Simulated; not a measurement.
**Geometry relaxation, with input and output: Si (part 1 of 2)**

The run: geometry relaxation of Si (4 atoms in the cell). Method and program: DFT PBE, scalar-relativistic, plane waves, PAW, no spin polarisation.

The structure derives from a Materials Project entry. It belongs to a series of runs on one base structure; here: all atoms moved at random, sigma 0.05 A a component, cell strained at random, sigma 0.01; relaxed back. Figures and captions count atoms from 1; the log counts them from 0 in places.

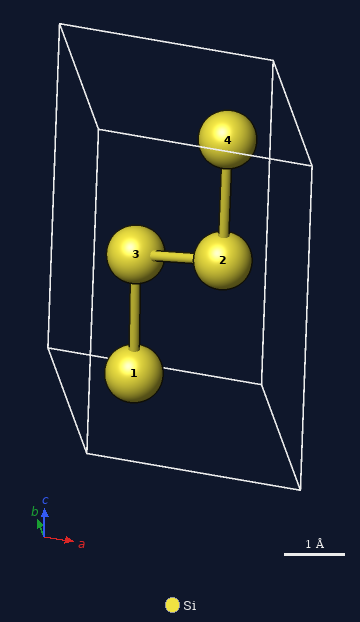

The structure as given in the input (ball-and-stick view of the cell of the calculation, seen at an oblique angle; atoms are numbered from 1 in the order of the input). Near neighbours in the crystal (not all of them lie inside the picture): Si has 4 Si at 2.29 to 2.47 Å.

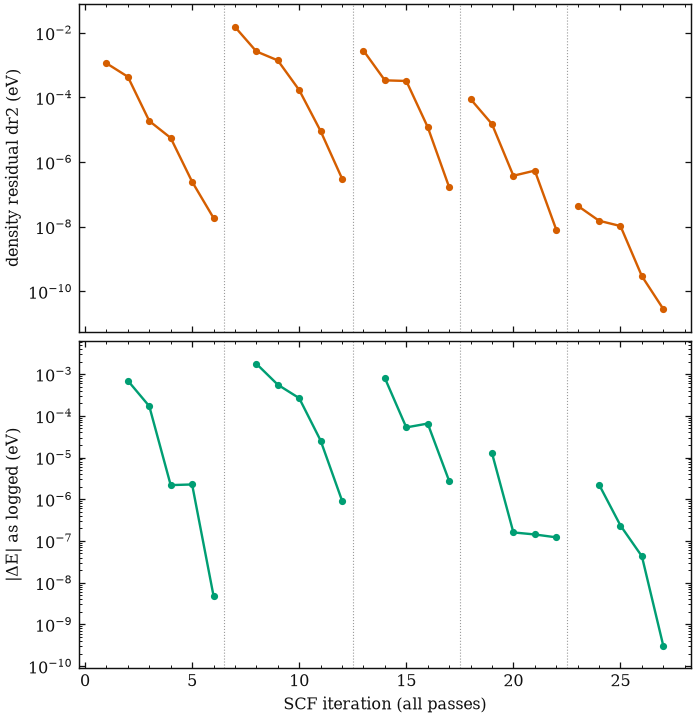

Convergence of the self-consistent field: density residual dr2 and size of the energy change against the SCF iteration. The dotted lines part the SCF passes of the relaxation: geometry steps, rejected trials and re-solves on a re-selected basis. The 5 passes take 5 to 6 iterations each, 27 in all.

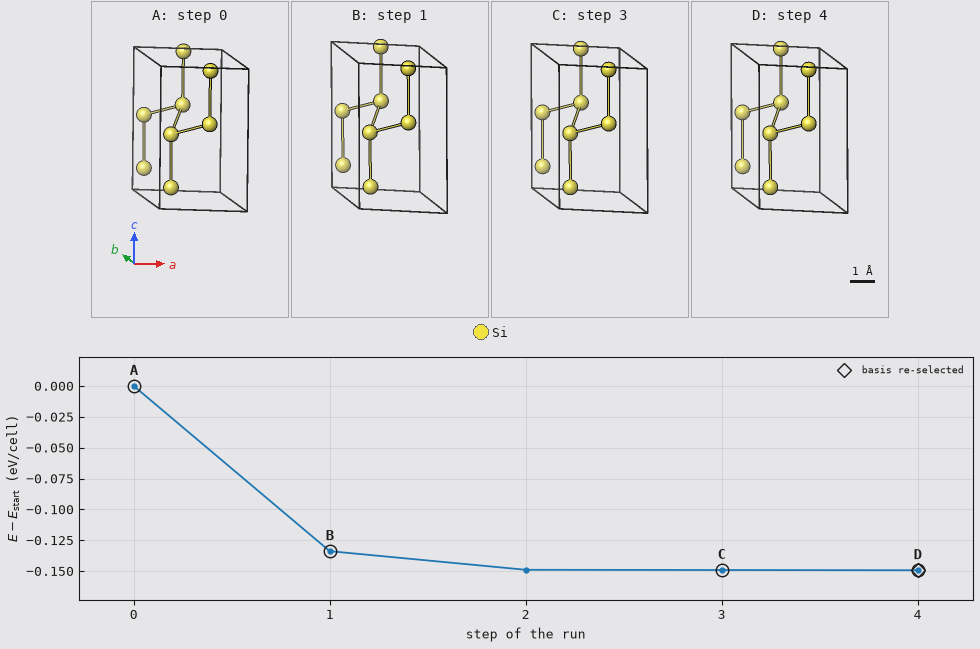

Frames of the relaxation (ball-and-stick view of the cell of the calculation, repeated 1 × 2 × 1, seen slightly off an axis) above the curves, on which the letters mark them (the first geometry is step 0 here and step 1 in the log).

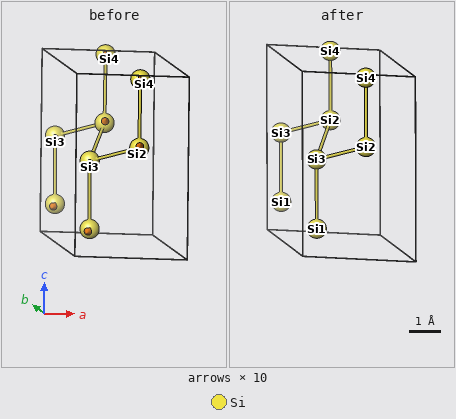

Before (left) and after (right) the relaxation, at one scale (ball-and-stick view of the cell of the calculation, repeated 1 × 2 × 1, seen slightly off an axis). The orange arrows give the displacements (without the part carried along by the change of the cell), magnified 10 times. Si3 moves most relative to the cell: 0.092 Å. The volume changes by +0.4 %, with a 3.830 → 3.854 Å (+0.6 %), b 3.873 → 3.854 Å (−0.5 %), c 6.307 → 6.359 Å (+0.8 %), α 92.1° → 90.0°, β 88.1° → 90.0°, γ 119.3° → 120.0°. Among the contacts that change: Si2–Si3 2.472 → 2.364 Å, Si1–Si4 2.402 → 2.364 Å, Si1–Si3 2.399 → 2.381 Å. Among the angles that change: Si1–Si3–Si2 102.6° → 109.7°, Si3–Si1–Si4 114.7° → 109.8°, Si3–Si1–Si4 105.4° → 109.7°. The space group (tolerance 0.01 Å) goes from P1 (No. 1) to P6_3/mmc (No. 194). The energy falls by 0.149 eV per cell of the calculation in 3 geometry steps. Largest force component: 1.5 eV/Å at the start, 0.00089 eV/Å at the end. The pressure goes from 0.52 to 0.01 GPa. A last SCF at the same geometry on a re-selected plane-wave basis shifts the energy by −0.2 meV per cell of the calculation. (Atoms are counted from 1 in the order of the input.)

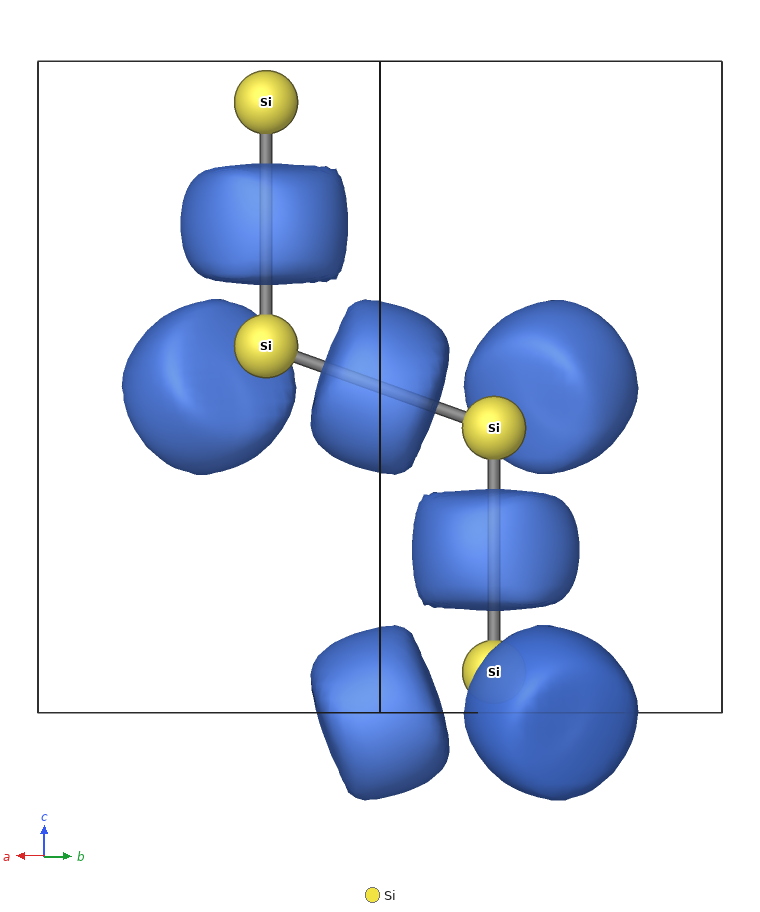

Isosurface of the ELF at 0.7 (blue), seen along [110]. Core shells and regions of very low density are left out. Sticks mark near contacts. The outline is the cell set on symmetry axes. Along the contacts the grid gives the following. Si–Si (2.36 Å): the ELF peaks at about 0.95 between the atoms, which marks a covalent bond. The fields are those of the smooth PAW valence density.

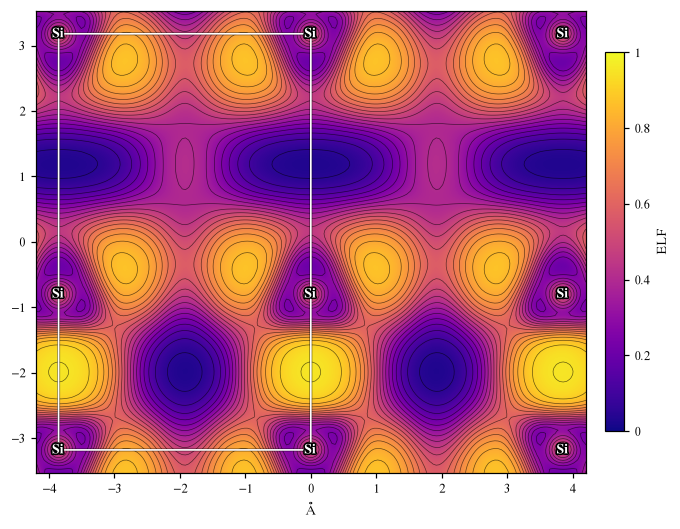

Electron localisation function on the (010) plane of the conventional cell. Atoms in the plane: Si.

The input and output of the run follow.

## Input
```yaml
crystal:
  lattice:
    - [3.8293350274, 0.0113403555, 0.0635040117]
    - [-1.9048464778, 3.3712767462, -0.0693172943]
    - [0.1049532647, -0.07168873, 6.3059118075]
  atoms:
    - { symbol: Si, position: [0.3415336417, 0.6843856251, 0.0627907024] }
    - { symbol: Si, position: [0.6687249444, 0.3438437978, 0.5592745385] }
    - { symbol: Si, position: [0.3218721758, 0.640552828, 0.4418449742] }
    - { symbol: Si, position: [0.6678692381, 0.3312177491, 0.9360897848] }
basis:
  ecutwfc: 420
kpoints:
  mp_grid: { grid: [6, 6, 4] }
hamiltonian:
  xc: pbe
scf:
  occupations: { method: gaussian, width: 0.05 }
output:
  forces: true
  stress: true
  eigenvalues: true
  write_density: true
  write_potential: true
  elf: true
  volumetric_format: npy
relax:
  adjacent_minimum: "off"
  f_tol: 0.01
  max_steps: 80
  cell: { stress_tol: 0.1 }
```

Launched with:
```bash
dft run input.yaml --threads 2 --pin off --max-ram 5120MiB --backend cpu --events-out ev --progress --plain --runs-dir out
```

## The program's output
```
Engine: dft, x86_64-unknown-linux-gnu
Pseudopotentials: kind: paw
Pseudopotential: Si, paw, valence charge 4, recommended cutoff 420 eV (normal), Si.paw
Functional definition: PBE
  parameter kappa = 0.804
  parameter beta = 0.06672455060314922
  exchange = pbe_x(kappa = kappa, mu = beta*pi^2/3)
  correlation = pbe_c(beta = beta)
Crystal: 4 atoms, lattice volume = 81.511 Å³
Basis set: ecut = 420 eV, 1605 PW (Γ), exchange–correlation on 54×54×90 points (8 copies of the dense FFT grid, shifted against one another)
Bands: 12, of which v1, the nominal top of the filled ones, is band 8 counted from 1 (7 counted from 0)
Symmetry: 1 space group operations
Space group: P1 (ITA 1), of the structure as read, at distance tolerance 4.3e-5 Å
k-points: 76 of 144 (time reversal used)
Non-local potential: Si, projectors of the file, l = 0: 2, l = 1: 2, l = 2: 2
PAW form: soft (Blöchl's): semilocal exchange-correlation on the pseudo side does not see the compensation charge
PAW one-centre angular grid: Si, 110 points (default); XC on 64 Gauss nodes
Initial density: superposition of atomic densities (neutral atoms: chi_scale 0, normalization atom), corrected by the library's trained network
Initial wavefunctions: pseudopotential atomic-orbital guess
Functional: x = pbe(κ = 0.804, μ = 0.2195149727645171), c = pbe(β = 0.06672455060314922)
SCF iter   1: F=—  HF=-2543.020854 eV  |F-HF|=—  |Δ(HF+E_count)|=         —  Δρ=1.19e-3  dr2=1.14e-3  ethr=1.77e-3  ⟨swp⟩=6.3  Hψ=6710  notcnv=0
preconditioner: auto → Kerker (q_TF=auto, 2.080 Å⁻¹)  [metal: Δε(μ)=0.019 eV  Ē_g=7.802 eV  σ=0.050 eV  W_gap=0.21  n_scr=10 (ndim 8)  ℏωp=16.5 eV  f_vac=0.000  D(μ)=0.37/eV (n_scr^D=0)]
SCF iter   2: F=—  HF=-2543.021550 eV  |F-HF|=—  |Δ(HF+E_count)|=   6.96e-4  Δρ=6.96e-4  dr2=4.36e-4  ethr=7.14e-6  ⟨swp⟩=2.1  Hψ=2046  notcnv=0
SCF iter   3: F=—  HF=-2543.021720 eV  |F-HF|=—  |Δ(HF+E_count)|=   1.70e-4  Δρ=1.04e-4  dr2=1.87e-5  ethr=2.73e-6  ⟨swp⟩=2.1  Hψ=1466  notcnv=0
SCF iter   4: F=—  HF=-2543.021718 eV  |F-HF|=—  |Δ(HF+E_count)|=   2.18e-6  Δρ=5.14e-5  dr2=5.59e-6  ethr=1.17e-7  ⟨swp⟩=2.5  Hψ=1459  notcnv=0
SCF iter   5: F=—  HF=-2543.021720 eV  |F-HF|=—  |Δ(HF+E_count)|=   2.26e-6  Δρ=1.62e-5  dr2=2.47e-7  ethr=3.50e-8  ⟨swp⟩=2.2  Hψ=1449  notcnv=0
SCF iter   6: F=-2543.021720 eV  HF=-2543.021720 eV  |F-HF|=4.50e-9  |Δ(HF+E_count)|=   4.84e-9  Δρ=3.97e-6  dr2=1.87e-8  ethr=6.25e-10  ⟨swp⟩=9.7  Hψ=6898  notcnv=0
SCF 1 converged in 6 iterations: F = -2543.021720 eV  dr2 = 1.87e-8
  greatest PAW one-centre occupation: 0.634 electrons in one spin orbital (limit 2), on the Si atom at site 1 (counted from 0), in its partial waves of l = 0
relax step   1: F+E_penalty+E_count = -2543.02171981 eV  Δ(F+E_penalty+E_count) = +0.000e0 eV  max|allowed force component| = 1.461e0 eV/Å  Δτ_max = 0.0000 Å  P = +0.521 GPa  Ω = 81.511 Å³  (6 SCF iters, dr2 threshold 1.00e-7 eV, accepted)
Crystal: 4 atoms, lattice volume = 81.618 Å³
Basis set: ecut = 420 eV, 1607 PW (Γ), exchange–correlation on 54×54×90 points (8 copies of the dense FFT grid, shifted against one another)
Initial density: handed on by an earlier stage of this run
Initial wavefunctions: those handed on with the density
iter 1 solved again at ethr=9.13e-5 eV; its pass at ethr=3.10e-3 eV (dr2=1.46e-2 eV) is discarded
SCF iter   1: F=—  HF=-2543.157046 eV  |F-HF|=—  |Δ(HF+E_count)|=         —  Δρ=4.66e-3  dr2=1.52e-2  ethr=9.13e-5  ⟨swp⟩=1.0  Hψ=7874  notcnv=0
preconditioner: auto → none  [insulator: Δε(μ)=0.425 eV  Ē_g=7.826 eV  σ=0.050 eV  W_gap=1.00  n_scr=10 (ndim 8)  ℏωp=16.4 eV  f_vac=0.000  D(μ)=0.00/eV (n_scr^D=0)  ε∞_Penn≈5.4]
SCF iter   2: F=—  HF=-2543.155274 eV  |F-HF|=—  |Δ(HF+E_count)|=   1.77e-3  Δρ=2.19e-3  dr2=2.65e-3  ethr=9.13e-5  ⟨swp⟩=2.1  Hψ=1407  notcnv=0
SCF iter   3: F=—  HF=-2543.155831 eV  |F-HF|=—  |Δ(HF+E_count)|=   5.57e-4  Δρ=6.61e-4  dr2=1.40e-3  ethr=1.65e-5  ⟨swp⟩=2.1  Hψ=1292  notcnv=0
SCF iter   4: F=—  HF=-2543.155566 eV  |F-HF|=—  |Δ(HF+E_count)|=   2.65e-4  Δρ=2.74e-4  dr2=1.69e-4  ethr=8.73e-6  ⟨swp⟩=2.0  Hψ=1279  notcnv=0
SCF iter   5: F=—  HF=-2543.155540 eV  |F-HF|=—  |Δ(HF+E_count)|=   2.55e-5  Δρ=8.18e-5  dr2=9.10e-6  ethr=1.06e-6  ⟨swp⟩=2.0  Hψ=1252  notcnv=0
SCF iter   6: F=-2543.155539 eV  HF=-2543.155539 eV  |F-HF|=1.08e-7  |Δ(HF+E_count)|=   9.25e-7  Δρ=2.26e-5  dr2=3.09e-7  ethr=2.50e-9  ⟨swp⟩=8.6  Hψ=7429  notcnv=0
SCF 2 converged in 6 iterations: F = -2543.155539 eV  dr2 = 3.09e-7
  greatest PAW one-centre occupation: 0.632 electrons in one spin orbital (limit 2), on the Si atom at site 1 (counted from 0), in its partial waves of l = 0
relax step   2: F+E_penalty+E_count = -2543.15553934 eV  Δ(F+E_penalty+E_count) = -1.338e-1 eV  max|allowed force component| = 3.809e-1 eV/Å  Δτ_max = 0.0760 Å  P = +0.226 GPa  Ω = 81.618 Å³  energy of the carried Pulay correction = -1.461e-5 eV  (6 SCF iters, dr2 threshold 4.00e-7 eV, accepted)
```

The PBE cell relaxation behind this (4 atoms in its input) took 18 s of wall time on 2 threads of AMD EPYC 7R43 (Zen 3), with a peak memory of 0.47 GiB. The host was shared, and the program was a development build.
